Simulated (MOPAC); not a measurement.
**C4H10O (2-methyl-1-propanol) at PM3**

We compute a structure relaxation of C4H10O (2-methyl-1-propanol). 

The calculation is run with MOPAC 23.2.5.

**Experimental background.**

CRC Handbook of Chemistry and Physics quotes, for the gas at 298.15 K: heat of formation -67.8 kcal/mol.

The runs below are set against these values where they give the same quantity.

### 1 The system as given

The species is C4H10O (15 atoms), meant as a singlet with charge 0. SMILES: `CC(C)CO`. All atoms were displaced at random from a relaxed shape. The run starts from this shape.

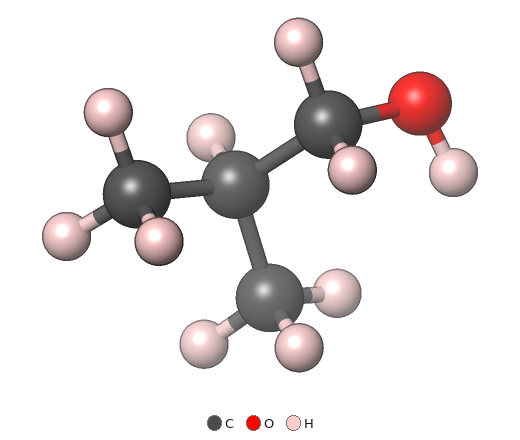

The structure, seen from a chosen angle (carbon dark grey, oxygen red, hydrogen pink).

### 2 A geometry optimisation at PM3

Input file run.mop:

```
MULLIK PRECISE DISP CYCLES=300 EF GNORM=0.01 PM3 AUX(PRECISION=9) THREADS=1
optimise of C4H10O
CC(C)CO
C     -0.875580    -0.092507     1.112415
C      0.347819     0.127778     0.228349
C      1.131060    -1.180162     0.073398
C     -0.021264     0.683162    -1.122927
O     -0.654190     1.946996    -1.092122
H     -1.423538     0.831889     1.282304
H     -0.643395    -0.515842     2.087729
H     -1.571954    -0.801056     0.613300
H      0.978440     0.863426     0.740332
H      2.048281    -1.033335    -0.531190
H      0.520311    -1.926215    -0.416560
H      1.438195    -1.587715     1.067791
H      0.909026     0.830542    -1.722735
H     -0.638251    -0.054790    -1.651673
H     -1.514890     1.828373    -0.693880
```

Command:

```console
mopac run.mop
```

run.out:

```text
MOPAC v23.2.5
PM3 CALCULATION RESULTS
[...]
 *  GNORM      - EXIT WHEN GRADIENT NORM DROPS BELOW 0.010
[...]
           Empirical Formula: C4 H10 O  =    15 atoms
      MOLECULAR POINT GROUP   :   C1
[...]
 CYCLE:     1 TIME:   0.004 TIME LEFT:  2.00D  GRAD.:    59.224 HEAT: -67.68173
[...]
 CYCLE:    78 TIME:   0.004 TIME LEFT:  2.00D  GRAD.:     0.009 HEAT: -69.94924
[...]
     SCF FIELD WAS ACHIEVED
[...]
                              SUM =        -69.94924 KCAL/MOL = FINAL HEAT OF FORMATION
          TOTAL ENERGY            =       -922.84663 EV
          ELECTRONIC ENERGY       =      -3583.04340 EV
          CORE-CORE REPULSION     =       2660.19677 EV
          COSMO AREA              =        122.52 SQUARE ANGSTROMS
          COSMO VOLUME            =        111.83 CUBIC ANGSTROMS
          GRADIENT NORM           =          0.00916          =       0.00236 PER ATOM
          IONIZATION POTENTIAL    =         10.949025 EV
          HOMO LUMO ENERGIES (EV) =        -10.949  3.199
          NO. OF FILLED LEVELS    =         16
          MOLECULAR WEIGHT        =         74.1224         POINT GROUP:  C1
[...]
                             CARTESIAN COORDINATES
   1    C       -0.897510430    -0.105829341     1.079868702
   2    C        0.347829833     0.119652757     0.238287486
   3    C        1.133474315    -1.168444335     0.080401130
   4    C       -0.037624273     0.670671379    -1.145902316
   5    O       -0.641061288     1.935771086    -1.090967337
   6    H       -1.531940489     0.795663098     1.085252468
   7    H       -0.643458377    -0.342191655     2.120381947
   8    H       -1.507081063    -0.933162902     0.692222468
   9    H        0.993367298     0.872659011     0.753508934
  10    H        2.054130211    -1.007071604    -0.495372439
  11    H        0.549320966    -1.938868205    -0.441277021
  12    H        1.420697015    -1.579323717     1.056913585
  13    H        0.851628845     0.838452716    -1.777758912
[...]
              NET ATOMIC CHARGES AND DIPOLE CONTRIBUTIONS
  ATOM NO.   TYPE          CHARGE      No. of ELECS.   s-Pop       p-Pop
    1          C          -0.112791        4.1128     1.14190     2.97089
    2          C          -0.122123        4.1221     1.18405     2.93808
    3          C          -0.105233        4.1052     1.13953     2.96570
    4          C           0.063463        3.9365     1.15631     2.78022
    5          O          -0.316093        6.3161     1.81274     4.50336
    6          H           0.034111        0.9659     0.96589
    7          H           0.045678        0.9543     0.95432
    8          H           0.043503        0.9565     0.95650
    9          H           0.073476        0.9265     0.92652
   10          H           0.041942        0.9581     0.95806
   11          H           0.040816        0.9592     0.95918
   12          H           0.041437        0.9586     0.95856
[...]
 DIPOLE           X         Y         Z       TOTAL
 POINT-CHG.     0.065    -0.962     0.546     1.108
 HYBRID        -0.336    -0.327     0.476     0.669
 SUM           -0.272    -1.290     1.022     1.668
[...]
 * JOB ENDED NORMALLY *
[...]
```

It took 0.14 s on 1 thread of Intel Xeon 6975P-C (Granite Rapids), shared host.

Step by step:

```
step  energy from the first frame kept (eV)  largest force (eV/Å)
   0                                 0.0000                1.2753
   4                                -0.0734                0.2347
   8                                -0.0796                0.1229
  12                                -0.0814                0.1141
  16                                -0.0847                0.0604
  20                                -0.0866                0.0579
  24                                -0.0890                0.0903
  28                                -0.0919                0.0340
  32                                -0.0938                0.0449
  36                                -0.0959                0.0486
  40                                -0.0976                0.0447
  44                                -0.0982                0.0137
  48                                -0.0983                0.0039
  52                                -0.0983                0.0057
  56                                -0.0983                0.0048
  60                                -0.0983                0.0026
  64                                -0.0983                0.0009
  68                                -0.0983                0.0009
  72                                -0.0983                0.0015
  76                                -0.0983                0.0003
  77                                -0.0983                0.0002
```

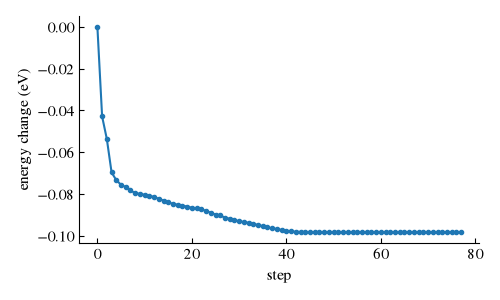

Energy along the run.

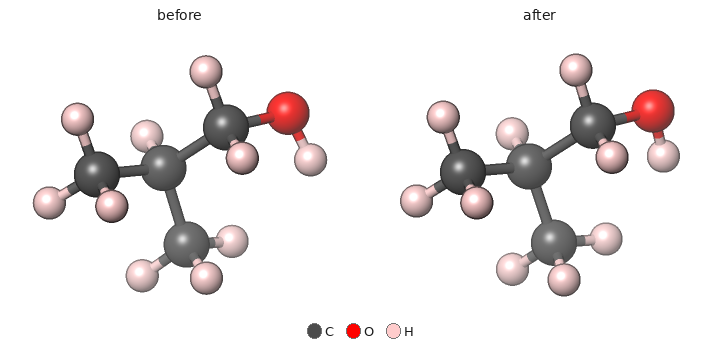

Before and after, at one scale.

After the run. Bond lengths: C1–C2 1.520 Å, C2–C3 1.517 Å, C2–C4 1.539 Å, C4–O5 1.403 Å, C1–H6 1.102 Å, C1–H7 1.097 Å, C1–H8 1.098 Å, C2–H9 1.118 Å, C3–H10 1.098 Å, C3–H11 1.099 Å, C3–H12 1.098 Å, C4–H13 1.104 Å, C4–H14 1.108 Å, O5–H15 0.954 Å. Some angles: C1–C2–C3 110.9°, C1–C2–C4 110.2°, C3–C2–C4 109.9°, C2–C4–O5 113.3°, C1–C2–H9 108.5°, C3–C2–H9 108.7°, C4–C2–H9 108.5°, C2–C1–H6 110.7°, C2–C1–H7 111.6°, C2–C1–H8 111.8°.

### 3 What came out

At PM3:

| quantity | value |
| --- | --- |
| total energy at the end | -33.91399 Eh |
| dipole moment | 1.67 D |
| HOMO energy | -10.95 eV |
| LUMO energy | 3.20 eV |
| HOMO–LUMO gap | 14.15 eV |
| heat of formation | -69.9 kcal/mol |

At the final geometry: Bond lengths: C1–C2 1.520 Å, C2–C3 1.517 Å, C2–C4 1.539 Å, C4–O5 1.403 Å, C1–H6 1.102 Å, C1–H7 1.097 Å, C1–H8 1.098 Å, C2–H9 1.118 Å, C3–H10 1.098 Å, C3–H11 1.099 Å, C3–H12 1.098 Å, C4–H13 1.104 Å, C4–H14 1.108 Å, O5–H15 0.954 Å. Some angles: C1–C2–C3 110.9°, C1–C2–C4 110.2°, C3–C2–C4 109.9°, C2–C4–O5 113.3°, C1–C2–H9 108.5°, C3–C2–H9 108.7°, C4–C2–H9 108.5°, C2–C1–H6 110.7°, C2–C1–H7 111.6°, C2–C1–H8 111.8°. The optimisation took 77 steps and changed the energy by -0.098 eV. Mulliken charges run from -0.32 on O5 to +0.21 on H15. The measured heat of formation at 298 K is -67.8 kcal/mol (CRC Handbook of Chemistry and Physics); the method is off by -2.1 kcal/mol.
